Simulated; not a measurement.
# Re (P6_3/mmc, 2 atoms in the cell): free strain along c against strain, fitted and tested on a withheld row

System: Re (P6_3/mmc, 2 atoms in the cell), 2 Re in the cell. From the study “Re (P6_3/mmc, 2 atoms in the cell) under biaxial strain in the (0001) plane, that of a and b”.

Method: DFT LDA, scalar-relativistic, plane waves, PAW; PAW set soft_1. Settings shared by all rows: cutoff 420 eV. Spin-orbit coupling is left out, which can matter for the heavy elements here. The PAW files were made for PBE; the program adapts parts of them to the functional of the run, but their partial waves stay those of PBE, an approximation that was not tested in this session. Only the zone centre was solved, so an instability at another wavevector cannot show here.

Stress is positive in compression; energies are extrapolated to zero smearing, and E0 is that at rest; the edges not held and the atoms are relaxed in each cell; all runs use 18×18×12 k points and Methfessel-Paxton smearing of 0.2 eV.

Results; the value marked ? is withheld:

```
strain (%)  free strain along c (%)
        -4                    2.613
        -3                    1.920
        -2                    1.272
        -1                    0.654
         0                    0.000
         1                   -0.685
         2                        ?
         3                   -2.090
         4                   -2.811
```

**Question.** Fit the rows given and predict the free strain along c at strain = 2 %.

**Law.** A free edge answers a strain in proportion at first, so a cubic holds the ratio and its change. In symbols, y = c0 + c1 x + c2 x² + c3 x³, both in %, with free strain along c in %.

**Fit.** Least squares on 8 rows gives c0 = -0.014819, c1 = -0.65666, c2 = -0.0059345 and c3 = -0.0013193.

```
strain (%)  computed      fit  computed − fit
        -4     2.613   2.6013          0.0117
        -3     1.920   1.9374         -0.0174
        -2     1.272   1.2853         -0.0133
        -1     0.654   0.6372          0.0168
         0     0.000  -0.0148          0.0148
         1    -0.685  -0.6787         -0.0063
         3    -2.090  -2.0738         -0.0162
         4    -2.811  -2.8208          0.0098
```

At zero strain the ratio is −c1 = 0.657, the biaxial relaxation ratio of this plane.

**Prediction.** At strain = 2 % the law predicts -1.3624 %. The computed value is -1.396 %, 0.0336 below the prediction (2.5 % of it). The row lies between fitted rows, so this is an interpolation. The miss is 2.4 times the rms residual of the fit, 0.0138.

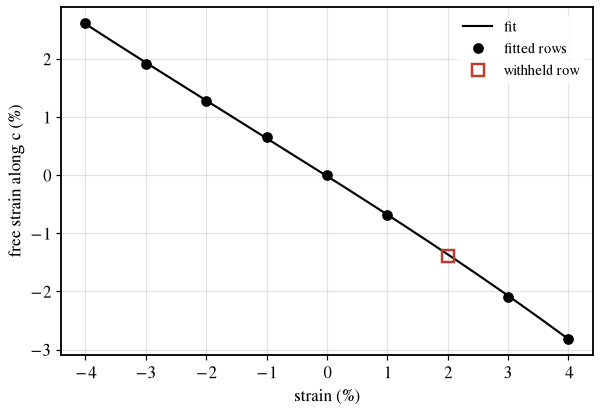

The rows, the fitted law and the withheld row.

Wall times in the study that this comes from, which may hold more runs than are used here (LDA, Re, 2 atoms, cutoff 420 eV), all on 4 threads of AMD EPYC (Zen 3), shared host:

| run | k-mesh | runs | wall time |
| --- | --- | --- | --- |
| cell relaxation | 9×9×4 | 1 | 11 s |
| cell relaxation | 18×18×10 | 1 | 33 s |
| cell relaxation | 18×18×12 | 9 | 28 to 46 s each |
| DFPT phonons | 18×18×12 | 9 | 75 s to 1.8 min each |

[Logs are printed without paths, hosts, clocks, repeated set-up lines and the standing remarks that a program may print on its own settings, such as how far it seeks lower states.]

[Hosts, paths, dates, database ids (printed as entryN), source tags and the programs' standing remarks are cut or masked in the printed files.]
